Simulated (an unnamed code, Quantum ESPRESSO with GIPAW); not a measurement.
# 27Al and 35Cl NMR of AlCl3, calculated, part 2 of 2

The task is to compute the NMR parameters of AlCl3 site by site.

Quantum ESPRESSO with GIPAW; PBEsol.

So far. Step 3 (Magnetic response): In this run the largest span is that of Cl(1) (site symmetry m), with principal values 443.7, 627.5 and 705.4 ppm.

## (4) Electric field gradients

Level of this step: DFT, PBEsol, plane-wave PAW, default files, scalar-relativistic, field gradients (unnamed code).

27Al and 35Cl have a quadrupole moment, which couples to the field gradient and broadens the lines. The gradient is a property of the ground-state density and needs no response; it is taken from a second code that counts the whole PAW charge. C_Q = eQV_zz/h, with Q = 0.1466 barn for 27Al, -0.08112 barn for 35Cl.

This step: DFT, PBEsol, plane-wave PAW, default files (PAW set soft_2), scalar-relativistic, field gradients (unnamed code), on the same atoms.

File input.yaml:

```yaml
crystal:
  lattice:
    - [2.957, -5.117, 0.0]
    - [2.957, 5.117, 0.0]
    - [-1.9253310823, 0.0, 5.8387502279]
  atoms:
    - { symbol: Cl, position: [0.7841418963, 0.7841418963, 0.7720904331] }
    - { symbol: Cl, position: [0.2158581037, 0.2158581037, 0.2279095669] }
    - { symbol: Cl, position: [0.4264672304, 0.0695172482, 0.7738451465] }
    - { symbol: Cl, position: [0.9304827518, 0.5735327696, 0.2261548535] }
    - { symbol: Cl, position: [0.5735327696, 0.9304827518, 0.2261548535] }
    - { symbol: Cl, position: [0.0695172482, 0.4264672304, 0.7738451465] }
    - { symbol: Al, position: [0.1665672717, 0.8334327283, 0.0] }
    - { symbol: Al, position: [0.8334327283, 0.1665672717, 0.0] }
kpoints:
  mp_grid: { grid: [4, 4, 3] }
scf:
  occupations: { method: fixed }
hamiltonian:
  xc: pbesol
  pseudopotentials: { kind: paw, frozen_core: stored }
output:
  forces: false
  stress: false
  efg: { quadrupole_moments_barn: { Cl: -0.08112, Al: 0.1466 } }
```

On the command line:

```sh
$ dft run input.yaml --threads 4 --pin off --max-ram 8192MiB --backend cpu --events-out ev --progress --plain --runs-dir out
```

What it wrote:

```text
[... set-up, SCF cycles and energies left out ...]
--- PAW observables at the nuclei: V_zz in 10²¹ V/m², potentials from the cell's mean, atoms counted from 1 ---
  atom   1  Cl V_zz =   -11.735304   η = 0.5973   by run symmetry: allowed   C_q = +23.0185 MHz
  atom   2  Cl V_zz =   -11.735304   η = 0.5973   by run symmetry: allowed   C_q = +23.0185 MHz
  atom   3  Cl V_zz =   -11.697395   η = 0.6182   by run symmetry: allowed   C_q = +22.9441 MHz
  atom   4  Cl V_zz =   -11.697395   η = 0.6182   by run symmetry: allowed   C_q = +22.9441 MHz
  atom   5  Cl V_zz =   -11.697395   η = 0.6182   by run symmetry: allowed   C_q = +22.9441 MHz
  atom   6  Cl V_zz =   -11.697395   η = 0.6182   by run symmetry: allowed   C_q = +22.9441 MHz
  atom   7  Al V_zz =    +0.054921   η = 0.1530   by run symmetry: allowed   C_q = +0.1947 MHz
  atom   8  Al V_zz =    +0.054921   η = 0.1530   by run symmetry: allowed   C_q = +0.1947 MHz
[the lines on potentials at the nuclei are left out]
```

Run time: 1.2 s. Hardware: 4 threads of Arm Neoverse V1, shared host; peak memory 0.46 GiB.

Among nuclei of half-integer spin the second-order effect is largest for 35Cl on Cl(2) (spin 3/2, C_Q 22.94 MHz): at 9.4 T it moves the centre of gravity of the MAS line by -9627 ppm from δ_iso, and by a quarter of that at twice the field, by δ_Q = −(3/40)(C_Q/ν0)²(1 + η²/3)[I(I+1) − 3/4]/[I²(2I−1)²] × 10⁶ ppm with ν0 = 39.3 MHz. A line so broad is out of reach of MAS and is recorded static.

## (5) NMR parameters by site

Covalently bonded atoms count as neighbours within 1.18 times the sum of their radii. Otherwise a cation's neighbours lie within 1.2 times its shortest bond (1.3 for large cations, each anion's radius taken off where they differ), and an anion's are the cations that count it.

| site | atom no. | atoms in cell | surroundings | bonds (Å) | σ_iso (ppm) | C_Q (MHz) | η_Q |
| --- | --- | --- | --- | --- | --- | --- | --- |
| Cl(1) | 1 | 2 | bound to Al2 | 2.319 | 592.2 | 23.0 | 0.60 |
| Cl(2) | 3 | 4 | bound to Al2 | 2.318 | 589.1 | 22.9 | 0.62 |
| Al | 7 | 2 | AlCl6 | 2.318 | 532.4 | 0.19 | 0.15 |

The 2 Cl sites spread over 3.0 ppm in shielding, from Cl(2) (least shielded) to Cl(1).

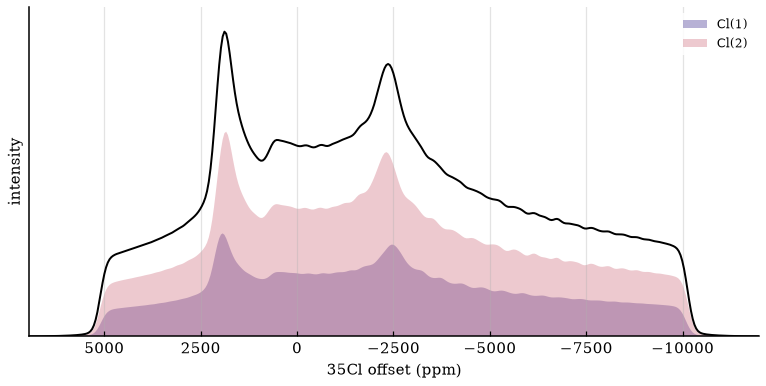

Simulated spectrum: 35Cl static powder, 20 T (83.5 MHz), central transition to second order, lines broadened by 305 ppm; the axis counts ppm from the isotropic position of Cl(1), as −Δσ; rigid lattice, with dipolar and J couplings and satellite transitions left out. Most prominent maxima (ppm: height): 1884: 1.00, -2360: 0.89.

## (6) Other settings and structures

Each row names what was changed: the structure as given shows what the relaxation did; another mesh tests the sampling of the zone; another functional shows how far the paramagnetic term hangs on the exchange-correlation form; another cutoff tests the basis.

Changes of σ_iso (ppm) against the run above (PBEsol, cutoffs 55 and 330 Ry, mesh 3×3×3). A run is marked as doubtful where the f-sum miss passes 0.015 electrons, or that much for each three atoms in larger cells (with Tl, Pb, Hg, Bi or Sn a third of that, or a mesh spacing over 0.26 Å⁻¹), or where the susceptibility is unphysically large.

| run | f-sum miss | Cl(1) | Cl(2) | Al |
| --- | --- | --- | --- | --- |
| structure as given | 0.019 | +3.1 | +1.3 | +0.4 |
| mesh 4×4×3 | 0.0055 | +7.6 | +7.4 | +0.3 |
| LDA | 0.023 | -33.9 | -33.9 | -11.4 |
| cutoffs 40 and 240 Ry (coarse on purpose) | 0.021 | +0.0 | -0.0 | -0.0 |
| mesh 2×2×2 (marked) | 0.35 | -94.0 | -83.5 | -5.5 |

The largest move is -94.0 ppm, on Cl(1), from mesh 2×2×2.

## (7) Outcome

- 27Al shielding without shape term: 532.4 ppm
- 27Al size of C_Q: 0.19 MHz
- 35Cl shielding without shape term: 589.1, 592.2 ppm
- 35Cl size of C_Q: 22.94, 23.02 MHz

27Al has one site (AlCl6), with isotropic shielding 532.4 ppm (shape term left out) and C_Q 0.19 MHz. A shift needs a reference, δ = σ_ref − σ, fixed on measured compounds; for 27Al of this kind at this level too few were at hand, or they scattered too widely about a line, so none is given. Going to mesh 4×4×3 changes no isotropic shielding by more than 7.6 ppm, a first measure of the error left in that respect. A higher cutoff was not carried through on these files. The cheaper run with cutoffs 40 and 240 Ry is off by 0.0070 ppm on Al. The largest change with the functional is 33.9 ppm in absolute shielding; part of that drops out once each functional has its own reference line. This build of gipaw.x prints that it is not audited and that its numbers are no references by themselves. It also reports spline_ps as false although the input sets it; why was not traced. The field gradients use PAW files made for PBE.

[Banner, clock, file and message-heading lines were taken out of the pw.x and gipaw.x logs.]

[Logs are printed without paths, hosts, clocks, repeated set-up lines and the standing remarks that a program may print on its own settings, such as how far it seeks lower states.]

[Hosts, paths, dates, database ids (printed as entryN), source tags and the programs' standing remarks are cut or masked in the printed files.]

[Where no reference line passes its bar on scatter, no shift is given, so a measured shift of this compound may stand uncompared.]

[This study's Quantum ESPRESSO runs used a patched development version (8.0dev).]
